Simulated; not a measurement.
# Two ways to exchange couplings in Fe₃ZnC

Fe₃ZnC (space group Pm3̄m, No. 221), a = 3.773 Å. Both sets of couplings belong to the same ferromagnetic state, computed with PBEsol (a plane-wave cutoff of 420 eV and 10 × 10 × 10 k-points). One comes from small turns of the moments, whose directions were held while everything else could respond; the other from the magnetic force theorem: the moments turn rigidly by small angles and nothing else responds. Energies follow E = −Σ J(ij) e(i)·e(j) with each pair counted twice, so J > 0 favours parallel moments.

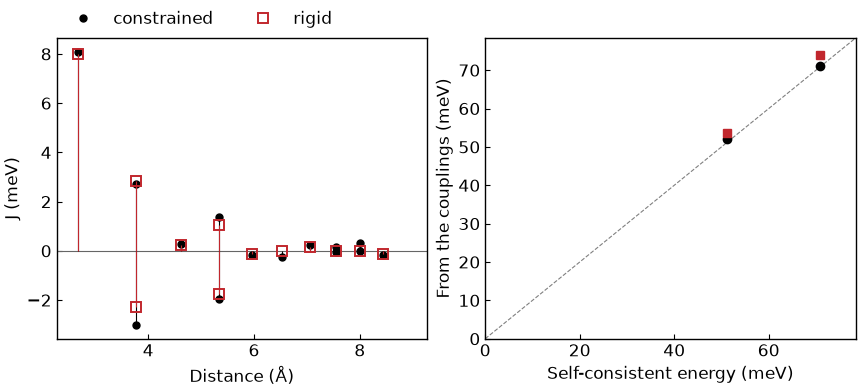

At 2.67 Å, where coupling is strongest, J is 8.10 meV with constrained and 7.99 meV with rigid moments. The second plot sets the energies of two other collinear orders, as the couplings predict them, against self-consistent runs (all per magnetic atom and from this state). The constrained set is off by 1.10 meV at most, the rigid one by 3.10 meV, and the constrained set is closer for every order. Rigid moments are the cheaper approximation; they can miss the size of a coupling and at times its sign. This is the order of the calculation; it isn't set against experiment here. The cell is a computed one from the Materials Project, not a measured one.

Wall times of the underlying runs (PBEsol, spin-polarised, ZnFe3C, cutoff 420 eV), all on 4 threads of Arm Neoverse V1, shared host:

| run | atoms | k-mesh | runs | wall time |
| --- | --- | --- | --- | --- |
| SCF | 10 | 10×5×10 | 1 | 73 s |
| SCF | 10 | 10×10×5 | 1 | 40 s |
| SCF, exchange couplings and bands, from a saved state | 5 | 10×10×10 | 2 | 35 s to 32 min each |

Each time is that of one step. Some steps read the files of earlier runs, which need not all be listed here.
